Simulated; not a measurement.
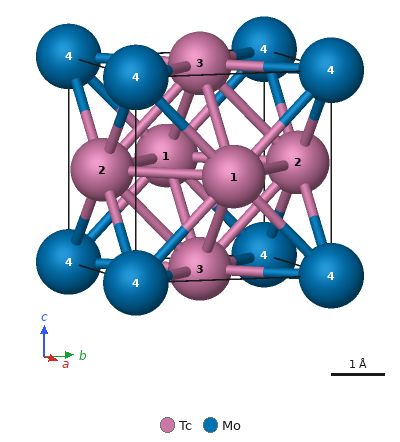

**Figure 1.** The input geometry (ball-and-stick view of the cell of the calculation, seen slightly off an axis; atoms are numbered from 1 in the order of the input).

Run report: Tc3Mo, single-point calculation

- system: Tc3Mo (Pm-3m, 4 atoms in the cell)
- method: DFT PBEsol, scalar-relativistic, plane waves, PAW, no spin polarisation

The structure derives from a Materials Project entry. Figures and captions count atoms from 1; the log counts them from 0 in places.

### Input
```yaml
crystal:
  lattice:
    - [3.914319, 0.0, 0.0]
    - [0.0, 3.914319, 0.0]
    - [0.0, 0.0, 3.914319]
  atoms:
    - { symbol: Tc, position: [0.0, 0.5, 0.5] }
    - { symbol: Tc, position: [0.5, 0.0, 0.5] }
    - { symbol: Tc, position: [0.5, 0.5, 0.0] }
    - { symbol: Mo, position: [0.0, 0.0, 0.0] }
basis:
  ecutwfc: 600
  fft_grid_basis: typed
kpoints:
  mp_grid: { grid: [10, 10, 10] }
hamiltonian:
  xc: pbesol
  pseudopotentials: { kind: paw }
scf:
  occupations: { method: gaussian, width: 0.05 }
output:
  forces: true
  stress: true
  eigenvalues: true
  bader: true
  write_density: true
  volumetric_format: npy
```

Launch command:
```bash
dft run input.yaml --threads 1 --pin off --max-ram 2560MiB --backend cpu --events-out ev --progress --plain --runs-dir out
```

### What the program printed
```
Engine: dft, aarch64-unknown-linux-gnu
Pseudopotentials: kind: paw
Pseudopotential: Tc, paw, valence charge 15, recommended cutoff 500 eV (normal), Tc.paw
Pseudopotential: Mo, paw, valence charge 14, recommended cutoff 420 eV (normal), Mo.paw
Functional definition: PBEsol
  exchange = pbesol_x
  correlation = pbesol_c
Crystal: 4 atoms, lattice volume = 59.975 Å³
Basis set: ecut = 600 eV, 2007 PW (Γ), exchange–correlation on 64×64×64 points (8 copies of the dense FFT grid, shifted against one another)
Bands: 36, of which v1, the nominal top of the filled ones, is band 30 counted from 1 (29 counted from 0)
Symmetry: 48 space group operations
Space group: Pm-3m (ITA 221), of the structure as read, at distance tolerance 3.9e-5 Å
k-points: 56 of 1000
Non-local potential: Tc, projectors of the file, l = 0: 3, l = 1: 3, l = 2: 2, l = 3: 2
Non-local potential: Mo, projectors of the file, l = 0: 3, l = 1: 2, l = 2: 2, l = 3: 1
PAW form: soft (Blöchl's): semilocal exchange-correlation on the pseudo side does not see the compensation charge
PAW frozen core: Tc, regenerated for the run's functional, and the local potential with it (the file was generated under x = pbe(κ = 0.804, μ = 0.2195149727645171), c = pbe(β = 0.06672455060314922))
PAW frozen core: Mo, regenerated for the run's functional, and the local potential with it (the file was generated under x = pbe(κ = 0.804, μ = 0.2195149727645171), c = pbe(β = 0.06672455060314922))
PAW one-centre angular grid: Tc, 590 points (default); XC on 64 Gauss nodes
PAW one-centre angular grid: Mo, 590 points (default); XC on 64 Gauss nodes
Initial density: superposition of atomic densities (chi_scale 0.1, normalization cell, long waves kept (reshape's long-wave potential 0.00 eV rms))
Initial wavefunctions: pseudopotential atomic-orbital guess
Functional: x = pbesol(κ = 0.804, μ = 0.12345679012345678), c = pbesol(β = 0.046)
SCF iter   1: F=—  HF=-20915.638256 eV  |F-HF|=—  |Δ(HF+E_count)|=         —  Δρ=1.55e-1  dr2=3.33e1  ethr=3.10e-3  ⟨swp⟩=5.0  Hψ=6828  notcnv=0
preconditioner: auto → Kerker (q_TF=auto, 2.721 Å⁻¹)  [metal: Δε(μ)=0.026 eV  Ē_g=4.888 eV  σ=0.050 eV  W_gap=0.28  n_scr=18 (ndim 8)  ℏωp=24.9 eV  f_vac=0.000  D(μ)=3.58/eV (n_scr^D=32)]
SCF iter   2: F=—  HF=-20911.010628 eV  |F-HF|=—  |Δ(HF+E_count)|=    4.63e0  Δρ=7.28e-2  dr2=6.90e0  ethr=3.10e-3  ⟨swp⟩=2.9  Hψ=3913  notcnv=0  defer=92
SCF iter   3: F=—  HF=-20910.055077 eV  |F-HF|=—  |Δ(HF+E_count)|=   9.56e-1  Δρ=2.94e-2  dr2=9.44e-1  ethr=3.10e-3  ⟨swp⟩=3.2  Hψ=4200  notcnv=0  defer=92
SCF iter   4: F=—  HF=-20910.014477 eV  |F-HF|=—  |Δ(HF+E_count)|=   4.06e-2  Δρ=1.76e-2  dr2=3.99e-1  ethr=1.60e-3  ⟨swp⟩=2.5  Hψ=3294  notcnv=0  defer=87
SCF iter   5: F=—  HF=-20909.978372 eV  |F-HF|=—  |Δ(HF+E_count)|=   3.61e-2  Δρ=9.48e-3  dr2=1.17e-1  ethr=6.77e-4  ⟨swp⟩=1.8  Hψ=2017  notcnv=0  defer=88
SCF iter   6: F=—  HF=-20909.965158 eV  |F-HF|=—  |Δ(HF+E_count)|=   1.32e-2  Δρ=2.41e-3  dr2=7.46e-3  ethr=1.98e-4  ⟨swp⟩=2.0  Hψ=2576  notcnv=0  defer=88
SCF iter   7: F=—  HF=-20909.964355 eV  |F-HF|=—  |Δ(HF+E_count)|=   8.03e-4  Δρ=2.76e-4  dr2=9.76e-5  ethr=1.26e-5  ⟨swp⟩=2.0  Hψ=2446  notcnv=0  defer=88
SCF iter   8: F=—  HF=-20909.964345 eV  |F-HF|=—  |Δ(HF+E_count)|=   1.05e-5  Δρ=1.85e-5  dr2=3.04e-7  ethr=1.65e-7  ⟨swp⟩=2.0  Hψ=2618  notcnv=0  defer=88
SCF iter   9: F=-20909.964345 eV  HF=-20909.964345 eV  |F-HF|=4.43e-8  |Δ(HF+E_count)|=   6.10e-8  Δρ=6.26e-6  dr2=4.85e-8  ethr=1.69e-10  ⟨swp⟩=8.7  Hψ=8446  notcnv=0
SCF 1 converged in 9 iterations: F = -20909.964345 eV  dr2 = 4.85e-8
  greatest PAW one-centre occupation: 0.999 electrons in one spin orbital (limit 2), on the Mo atom at site 3 (counted from 0), in its partial waves of l = 0
```

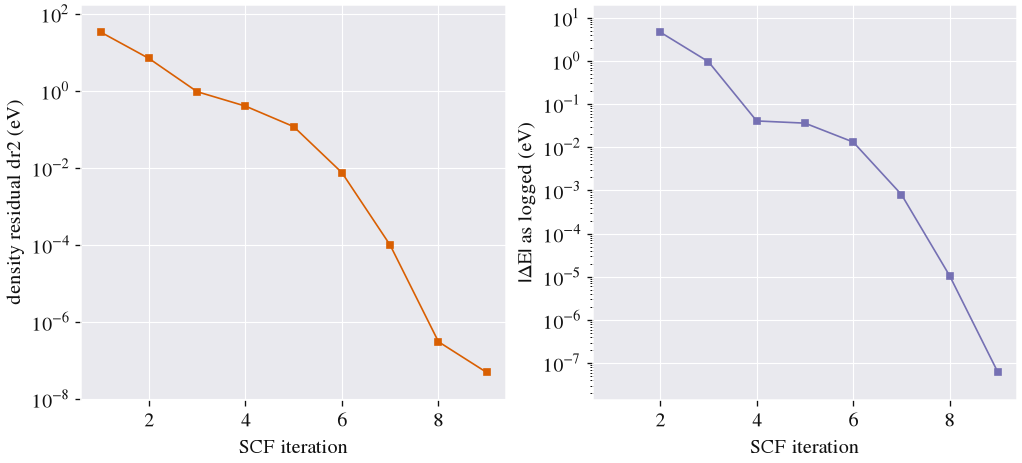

**Figure 2.** Convergence of the self-consistent field: density residual dr2 and size of the energy change against the SCF iteration. The residual falls at every step.

```
SCF converged after 9 iterations
Free energy (F): -20909.964345 eV
Harris-Foulkes:  -20909.964345 eV  (|F-HF|=4.43e-8)
Internal energy: -20909.957907 eV  (E = F + TS)
E sigma→0 (E₀):  -20909.961126 eV
Entropy (-TS):   -0.006438 eV (-1.610 meV/atom)
Fermi energy:    21.252410 eV
--- Per-component energies (eV) ---
  E_band       = -242.418859
  E_kinetic    = 2305.549561
  E_local      = -4436.214885  (includes V_loc(G=0)·N_el)
  E_nonlocal   = 1009.980400
  E_hartree    = 1248.488492
  E_xc         = -894.151310
  E_vxc        = -1108.042219  (∫ρ·V_xc dr)
  E_paw        = -12802.406248  (= ΣΔE_a)
  E_vpaw       = -510.671050  (= ΣTr[D̂ρ^β])
  E_aug_tail   = -0.000015  (compensation charges beyond the density's cutoff)
  E_ewald      = -7342.093735
  E_core_change = 0.889833  (= ΣΔE_core)
  E_smearing   = -0.006438  (= −TS)
  E_closure    = 0.000000  (closes the sum)
  Σ components = -20909.964345   (vs F -20909.964345, Δ=0.00e0)
--- Forces (eV/Å), atoms counted from 1 ---
  atom   1  Tc     0.00000000    -0.00000000    -0.00000000
  atom   2  Tc     0.00000000    -0.00000000     0.00000000
  atom   3  Tc     0.00000000     0.00000000     0.00000000
  atom   4  Mo    -0.00000000     0.00000000    -0.00000000
  max |Σ_I F_I| component: 5.23e-29 eV/Å
--- Stress (GPa, compression-positive) ---
      -11.287349       0.000000      -0.000000
       -0.000000     -11.287349      -0.000000
        0.000000       0.000000     -11.287349
  P = ⅓ Tr σ = -11.2873 GPa (-112.873 kbar)
--- Band table (eV; the first three rows and the last of 56) ---
  k-point 0: bands = ["-45.4205", "-45.2313", "-45.2313", "-39.4235", "-17.8078", "-17.8078", "-17.8078", "-17.3086", "-17.3086", "-17.3086", "-17.0526", "-17.0526", "-17.0526", "-13.4866", "-13.4866", "-13.4866", "14.0249", "15.6858", "15.6858", "15.7286", "16.3232", "16.3232", "16.3232", "19.7928", "19.7928", "19.7928", "22.3243", "22.3243", "24.0041", "24.5660", "24.5660", "24.6139", "24.6139", "24.6139", "25.1071", "25.1071"]
  k-point 1: bands = ["-45.4163", "-45.2354", "-45.2313", "-39.4237", "-17.7962", "-17.7962", "-17.7893", "-17.3122", "-17.3122", "-17.3102", "-17.0707", "-17.0597", "-17.0597", "-13.4946", "-13.4896", "-13.4896", "14.1643", "15.7761", "15.7951", "15.8289", "16.3866", "16.4272", "16.4272", "19.6728", "19.8726", "19.8726", "22.1886", "22.3621", "23.5557", "23.5557", "23.8456", "24.3316", "24.4592", "24.6144", "24.6983", "24.7807"]
  k-point 2: bands = ["-45.4044", "-45.2471", "-45.2312", "-39.4243", "-17.7634", "-17.7634", "-17.7356", "-17.3248", "-17.3248", "-17.3143", "-17.1234", "-17.0779", "-17.0779", "-13.5155", "-13.4975", "-13.4975", "14.5672", "16.0121", "16.1061", "16.1267", "16.5745", "16.7366", "16.7366", "19.3413", "20.1089", "20.1089", "21.8131", "22.2270", "22.2270", "22.4692", "23.3491", "23.4921", "23.9181", "24.1601", "24.1601", "24.2325"]
  k-point 55: bands = ["-45.2925", "-45.2925", "-45.2925", "-39.4246", "-18.0361", "-17.7691", "-17.7691", "-17.7691", "-17.0706", "-17.0706", "-17.0548", "-17.0548", "-17.0548", "-13.4812", "-13.4812", "-13.4812", "16.0349", "16.0349", "16.0349", "16.1304", "19.4732", "19.4732", "19.4732", "19.6357", "19.6357", "19.6357", "19.8160", "19.8160", "22.4324", "22.6171", "22.6171", "22.6171", "24.0639", "24.0639", "24.0639", "24.6218"]
--- Bader charges: 4 sites ---
  site symbol  charge [e]  shift [e]
     0     Tc     -0.1523     0.0000
     1     Tc     -0.1523     0.0000
     2     Tc     -0.1523     0.0000
     3     Mo      0.4570     0.0000
  estimated error of the sums over rays = 4.5e-4 e
```

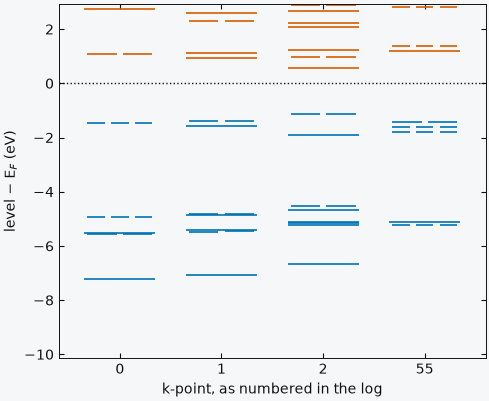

**Figure 3.** Kohn–Sham levels near the Fermi level (dotted) at the few k-points that the log prints; levels within 0.02 eV of each other stand side by side. The system is metallic on the full mesh.

### Summary

| quantity | value |
| --- | --- |
| outcome | converged |
| space group (tolerance 0.01 Å) | Pm-3m (221) |
| electrons treated | 59 |
| free energy | −20909.9643 eV |
| Fermi energy | 21.252 eV |
| gap on the k-point mesh | none (metallic) |
| pressure | −11.29 GPa |
| largest force (length of the vector) | under 0.001 eV/Å |
| hardware | 1 thread of Arm Neoverse N1, 98 GiB of memory available, shared host |
| wall time | 41 s |
| peak memory | 0.42 GiB |

### Notes

The cell is under a tension of 11.3 GPa at this level, so it is not at its equilibrium volume.
